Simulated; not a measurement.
# C₃H₁₂BN: a spread of methods and bases

Aim: run C₃H₁₂BN under a spread of inputs, and see what each costs and gives.

Method: the settings change from run to run; program: unnamed code, Gaussian basis.

## (1) The molecule

An earlier PBE0-D4 in a triple-zeta def2 set relaxation fixed the geometry.

SMILES `C[B-](C)(C)[NH3+]`, 17 atoms, charge 0, spin multiplicity 1.

Atoms are counted from 1 here; the program's logs count them from 0.

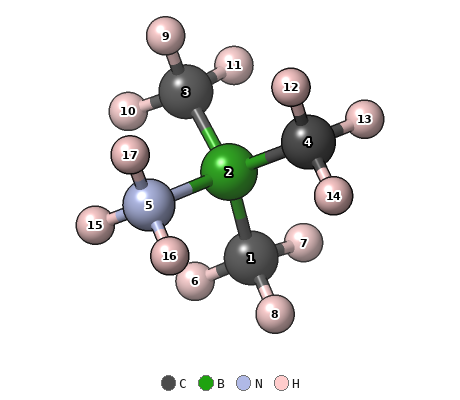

The structure; carbon dark grey, boron green, nitrogen light blue, hydrogen pink; atoms are numbered from 1 in the order of the file.

## (2) MP2/cc-pVTZ

Options: correlated electrons set to all.

in.yaml reads:

```yaml
crystal:
  periodic: [false, false, false]
  atoms:
    - {symbol: C, position_ang: [-0.656532, 0.249543, -1.485578]}
    - {symbol: B, position_ang: [0.064301, -0.037220, -0.067941]}
    - {symbol: C, position_ang: [1.424934, 0.805249, 0.156666]}
    - {symbol: C, position_ang: [0.199303, -1.606860, 0.291955]}
    - {symbol: N, position_ang: [-0.997911, 0.566561, 1.074086]}
    - {symbol: H, position_ang: [-0.824765, 1.316898, -1.683751]}
    - {symbol: H, position_ang: [-0.028782, -0.114651, -2.305412]}
    - {symbol: H, position_ang: [-1.624210, -0.258617, -1.595951]}
    - {symbol: H, position_ang: [1.862281, 0.673225, 1.155716]}
    - {symbol: H, position_ang: [1.303709, 1.884962, -0.005641]}
    - {symbol: H, position_ang: [2.190451, 0.476982, -0.554010]}
    - {symbol: H, position_ang: [0.610422, -1.793068, 1.293505]}
    - {symbol: H, position_ang: [0.882645, -2.094905, -0.410679]}
    - {symbol: H, position_ang: [-0.749813, -2.155644, 0.222360]}
    - {symbol: H, position_ang: [-1.149537, 1.560546, 0.931159]}
    - {symbol: H, position_ang: [-1.895242, 0.094946, 1.012412]}
    - {symbol: H, position_ang: [-0.630254, 0.431451, 2.011103]}
basis:
  gaussian: {orbitals: cc-pVTZ}
hamiltonian: {xc: {name: HF}}
correlation: {method: mp2, electrons: all}
```

Command:

```sh
> dft run in.yaml --threads 4 --pin off --events-out ev --progress --plain --max-ram 11315MiB
```

The log of the run:

```text
Functional definition: HF
  name "HF"
  cite "Fock, Z. Phys. 61, 126 (1930) doi:10.1007/BF01340294"
  parent pbe
  exchange = exact_x
  correlation = 0
1760 factors; integrals over basis functions are off by at most 1.2e-3 eV
mean field evaluation 1: about -5431.0492 eV, gradient 4.9e1 eV
mean field evaluation 2: about -5431.2385 eV, gradient 4.9e1 eV
mean field evaluation 4: about -5437.4062 eV, gradient 4.3e0 eV
mean field evaluation 8: about -5437.4827 eV, gradient 2.5e-1 eV
mean field -5437.48296569 eV, -199.8238133307 hartree, gradient 8.6e-7 eV, S^2 0.000000; 0 other end points of the search recorded, 0 dependent functions left out
reference -5437.48296569 eV, -199.8238133307 hartree; 21, 21 occupied and 297, 297 virtual orbitals, 1760 factors
second order -26.60190986 eV of doubles, -0.00000000 eV of singles
Total energy: -5464.08487554 eV, -200.8014154865 hartree
```

Run time: 3.2 s. Hardware: 4 threads of Intel Xeon 6975P-C, shared host; peak memory 0.99 GiB.

## (3) PBE0-DH/6-31++G**

in.yaml: that of step 2 with these lines changed.

```diff
@@ -21,4 +21,3 @@
 basis:
-  gaussian: {orbitals: cc-pVTZ}
-hamiltonian: {xc: {name: HF}}
-correlation: {method: mp2, electrons: all}
+  gaussian: {orbitals: "6-31++G**"}
+hamiltonian: {xc: {name: PBE0-DH}}
```

The command is unchanged.

The log of the run, cut to the lines that bear on the results:

```text
Functional definition: PBE0-DH
  name "PBE0-DH"
  cite "Brémond & Adamo, J. Chem. Phys. 135, 024106 (2011) doi:10.1063/1.3604569"
  cite "Perdew, Burke & Ernzerhof, Phys. Rev. Lett. 77, 3865 (1996) doi:10.1103/PhysRevLett.77.3865"
[...]
1539 factors; integrals over basis functions are off by at most 1.2e-3 eV
[...]
mean field -5464.91117807 eV, -200.8317815441 hartree, gradient 8.5e-6 eV, S^2 0.000000; 0 other end points of the search recorded, 0 dependent functions left out
5 core orbitals not correlated: weight in the atoms' cores, before any rotation towards them, 1.000 or more for the frozen orbitals, at most 0.000 for the correlated occupied ones
reference -5464.91122232 eV, -200.8317831704 hartree; 16, 16 occupied and 146, 146 virtual orbitals, 1539 factors
second order -24.83096179 eV of doubles, -0.00000000 eV of singles
Total energy: -5468.01509254 eV, -200.9458482973 hartree
```

It took 1.9 s on 4 threads of Intel Xeon 6975P-C, shared host; peak memory 0.45 GiB.

## (4) PBE0/def2-mTZVPP

Set apart from the defaults: charge +1, multiplicity 2, finite nuclei.

in.yaml: that of step 3 with these lines changed.

```diff
@@ -21,3 +21,5 @@
 basis:
-  gaussian: {orbitals: "6-31++G**"}
-hamiltonian: {xc: {name: PBE0-DH}}
+  gaussian: {orbitals: def2-mTZVPP, nuclear_model: gaussian}
+total_charge: 1
+magnetization: {spin_polarized: true, initial_magnetization: 1}
+hamiltonian: {xc: {name: PBE0}}
```

The command is unchanged.

The log of the run:

```text
Functional definition: PBE0
  name "PBE0"
  cite "Adamo & Barone, J. Chem. Phys. 110, 6158 (1999) doi:10.1063/1.478522"
  cite "Perdew, Burke & Ernzerhof, Phys. Rev. Lett. 77, 3865 (1996) doi:10.1103/PhysRevLett.77.3865"
  parent pbe
  parameter a = 0.25
  parameter kappa = 0.804
  parameter beta = 0.06672455060314922
  exchange = (1 - a)*pbe_x(kappa = kappa, mu = beta*pi^2/3) + a*exact_x
  correlation = pbe_c(beta = beta)
1576 factors; their error is unknown
mean field evaluation 1: about -5441.5029 eV, gradient 6.5e1 eV
mean field evaluation 2: about -5433.9602 eV, gradient 7.4e1 eV
mean field evaluation 4: about -5460.0101 eV, gradient 3.3e0 eV
mean field evaluation 8: about -5460.0591 eV, gradient 1.0e-1 eV
mean field evaluation 16: about -5460.0485 eV, gradient 1.2e-1 eV
mean field evaluation 32: about -5460.0577 eV, gradient 1.4e-6 eV
mean field -5460.05778028 eV, -200.6534224650 hartree, gradient 5.5e-6 eV, S^2 0.754036; 4 other end points of the search recorded, 0 dependent functions left out
reference -5460.05780915 eV, -200.6534235262 hartree; 21, 20 occupied and 139, 140 virtual orbitals, 1576 factors
Total energy: -5460.05780915 eV, -200.6534235262 hartree
```

Wall time 10 s (4 threads of Intel Xeon 6975P-C, shared host); peak memory 0.71 GiB.

⟨S²⟩ 0.754.

## (5) wPBEh/cc-pVTZ-DK

Options: relativity set to scalar.

in.yaml: that of step 4 with these lines changed.

```diff
@@ -21,5 +21,4 @@
 basis:
-  gaussian: {orbitals: def2-mTZVPP, nuclear_model: gaussian}
-total_charge: 1
-magnetization: {spin_polarized: true, initial_magnetization: 1}
-hamiltonian: {xc: {name: PBE0}}
+  gaussian: {orbitals: cc-pVTZ-DK}
+hamiltonian: {xc: {name: wPBEh}, pseudopotentials: {relativity: scalar}}
+output: {forces: true}
```

The command is unchanged.

The log of the run, cut to the lines that bear on the results:

```text
Functional definition: wPBEh
  name "wPBEh"
  cite "Heyd, Scuseria & Ernzerhof, J. Chem. Phys. 118, 8207 (2003) doi:10.1063/1.1564060"
  cite "Krukau, Vydrov, Izmaylov & Scuseria, J. Chem. Phys. 125, 224106 (2006) doi:10.1063/1.2404663"
  cite "Heyd & Scuseria, J. Chem. Phys. 120, 7274 (2004) doi:10.1063/1.1668634"
  cite "Ernzerhof & Perdew, J. Chem. Phys. 109, 3313 (1998) doi:10.1063/1.476928"
  cite "Perdew, Burke & Ernzerhof, Phys. Rev. Lett. 77, 3865 (1996) doi:10.1103/PhysRevLett.77.3865"
  parent pbe
[...]
1633 factors; their error is unknown
130 factors; integrals over basis functions are off by at most 3.3e-7 eV
[...]
mean field -5472.26316801 eV, -201.1019621913 hartree, gradient 1.7e-5 eV, S^2 0.000000; 0 other end points of the search recorded, 0 dependent functions left out
[...]
Atom 7 at    -1.624210    -0.258617    -1.595951 Å, force     0.024510     0.015988    -0.000602 eV/Å
Atom 8 at     1.862281     0.673225     1.155716 Å, force    -0.008904     0.006952    -0.027058 eV/Å
Atom 9 at     1.303709     1.884962    -0.005641 Å, force     0.007083    -0.027744     0.006331 eV/Å
Atom 10 at     2.190451     0.476982    -0.554010 Å, force    -0.020835     0.013165     0.023602 eV/Å
Atom 11 at     0.610422    -1.793068     1.293505 Å, force    -0.012245     0.000689    -0.026637 eV/Å
Atom 12 at     0.882645    -2.094905    -0.410679 Å, force    -0.021670     0.011285     0.023891 eV/Å
Atom 13 at    -0.749813    -2.155644     0.222360 Å, force     0.026855     0.011057     0.003970 eV/Å
Atom 14 at    -1.149537     1.560546     0.931159 Å, force    -0.000000    -0.047849     0.015898 eV/Å
Atom 15 at    -1.895242     0.094946     1.012412 Å, force     0.039401     0.029291     0.011783 eV/Å
Atom 16 at    -0.630254     0.431451     2.011103 Å, force    -0.027212     0.011639    -0.040809 eV/Å
Dipole moment:    -0.606189     0.344567     0.651755 e Å
```

It took 4.2 s on 4 threads of Intel Xeon 6975P-C, shared host; peak memory 1.2 GiB.

Largest force 0.067 eV/Å, dipole 4.58 D.

## (6) BHLYP/cc-pVTZ-DK

in.yaml: that of step 5 with these lines changed.

```diff
@@ -22,3 +22,3 @@
   gaussian: {orbitals: cc-pVTZ-DK}
-hamiltonian: {xc: {name: wPBEh}, pseudopotentials: {relativity: scalar}}
+hamiltonian: {xc: {name: BHLYP}}
 output: {forces: true}
```

Launched as before.

The log of the run, cut to the lines that bear on the results:

```text
Functional definition: BHLYP
  name "BHLYP"
  cite "Becke, J. Chem. Phys. 98, 1372 (1993) doi:10.1063/1.464304"
  cite "Becke, Phys. Rev. A 38, 3098 (1988) doi:10.1103/PhysRevA.38.3098"
  cite "Lee, Yang & Parr, Phys. Rev. B 37, 785 (1988) doi:10.1103/PhysRevB.37.785"
[...]
1744 factors; their error is unknown
[...]
mean field -5475.15933180 eV, -201.2083942472 hartree, gradient 4.5e-5 eV, S^2 0.000000; 0 other end points of the search recorded, 0 dependent functions left out
[...]
reference -5475.15954253 eV, -201.2084019917 hartree; 21, 21 occupied and 297, 297 virtual orbitals, 1744 factors
Total energy: -5475.15954253 eV, -201.2084019917 hartree
Relativity: scalar
Atom 0 at    -0.656532     0.249543    -1.485578 Å, force    -0.077832     0.024810    -0.264658 eV/Å
Atom 1 at     0.064301    -0.037220    -0.067941 Å, force     0.077622    -0.044028    -0.083557 eV/Å
[...]
Atom 7 at    -1.624210    -0.258617    -1.595951 Å, force     0.247258     0.141276     0.031784 eV/Å
Atom 8 at     1.862281     0.673225     1.155716 Å, force    -0.118640     0.043227    -0.257143 eV/Å
Atom 9 at     1.303709     1.884962    -0.005641 Å, force     0.030338    -0.280084     0.052727 eV/Å
Atom 10 at     2.190451     0.476982    -0.554010 Å, force    -0.197470     0.093130     0.192014 eV/Å
Atom 11 at     0.610422    -1.793068     1.293505 Å, force    -0.116969     0.047391    -0.257193 eV/Å
Atom 12 at     0.882645    -2.094905    -0.410679 Å, force    -0.182525     0.121826     0.190815 eV/Å
Atom 13 at    -0.749813    -2.155644     0.222360 Å, force     0.246046     0.144166     0.028441 eV/Å
Atom 14 at    -1.149537     1.560546     0.931159 Å, force     0.043167    -0.392524     0.077586 eV/Å
Atom 15 at    -1.895242     0.094946     1.012412 Å, force     0.345551     0.201486     0.044817 eV/Å
Atom 16 at    -0.630254     0.431451     2.011103 Å, force    -0.167391     0.065251    -0.360176 eV/Å
Dipole moment:    -0.615592     0.349911     0.661863 e Å
```

Run time: 3.8 s. Hardware: 4 threads of Intel Xeon 6975P-C, shared host; peak memory 1.2 GiB.

Largest force 0.474 eV/Å, dipole 4.66 D.

## (7) SPW92/def2-TZVP

in.yaml: that of step 6 with these lines changed.

```diff
@@ -21,4 +21,4 @@
 basis:
-  gaussian: {orbitals: cc-pVTZ-DK}
-hamiltonian: {xc: {name: BHLYP}}
+  gaussian: {orbitals: def2-TZVP}
+hamiltonian: {xc: {name: SPW92}}
 output: {forces: true}
```

The command is unchanged.

The log of the run, cut to the lines that bear on the results:

```text
Functional definition: SPW92
  name "SPW92"
  cite "Dirac, Proc. Camb. Phil. Soc. 26, 376 (1930) doi:10.1017/S0305004100016108"
  cite "Slater, Phys. Rev. 81, 385 (1951) doi:10.1103/PhysRev.81.385"
  cite "Perdew & Wang, Phys. Rev. B 45, 13244 (1992) doi:10.1103/PhysRevB.45.13244"
[...]
1392 factors; their error is unknown
[...]
mean field -5424.35931237 eV, -199.3415279667 hartree, gradient 4.8e-5 eV, S^2 0.000000; 0 other end points of the search recorded, 0 dependent functions left out
[...]
reference -5424.35935633 eV, -199.3415295824 hartree; 21, 21 occupied and 206, 206 virtual orbitals, 1392 factors
Total energy: -5424.35935633 eV, -199.3415295824 hartree
Atom 0 at    -0.656532     0.249543    -1.485578 Å, force     0.211730    -0.076963     0.545385 eV/Å
Atom 1 at     0.064301    -0.037220    -0.067941 Å, force    -0.080731     0.045984     0.086934 eV/Å
[...]
Atom 7 at    -1.624210    -0.258617    -1.595951 Å, force    -0.244332    -0.149474    -0.014545 eV/Å
Atom 8 at     1.862281     0.673225     1.155716 Å, force     0.104656    -0.056138     0.260883 eV/Å
Atom 9 at     1.303709     1.884962    -0.005641 Å, force    -0.048682     0.276597    -0.057788 eV/Å
Atom 10 at     2.190451     0.476982    -0.554010 Å, force     0.188543    -0.096073    -0.191105 eV/Å
Atom 11 at     0.610422    -1.793068     1.293505 Å, force     0.119056    -0.028252     0.259239 eV/Å
Atom 12 at     0.882645    -2.094905    -0.410679 Å, force     0.179931    -0.112638    -0.190290 eV/Å
Atom 13 at    -0.749813    -2.155644     0.222360 Å, force    -0.254256    -0.127860    -0.034878 eV/Å
Atom 14 at    -1.149537     1.560546     0.931159 Å, force    -0.035742     0.526399    -0.132523 eV/Å
Atom 15 at    -1.895242     0.094946     1.012412 Å, force    -0.451382    -0.290751    -0.087084 eV/Å
Atom 16 at    -0.630254     0.431451     2.011103 Å, force     0.254078    -0.103180     0.469904 eV/Å
Dipole moment:    -0.596318     0.338955     0.641146 e Å
```

Wall time 0.95 s (4 threads of Intel Xeon 6975P-C, shared host); peak memory 0.29 GiB.

Largest force 0.818 eV/Å, dipole 4.51 D.

(Continued in part 2 of 2.)
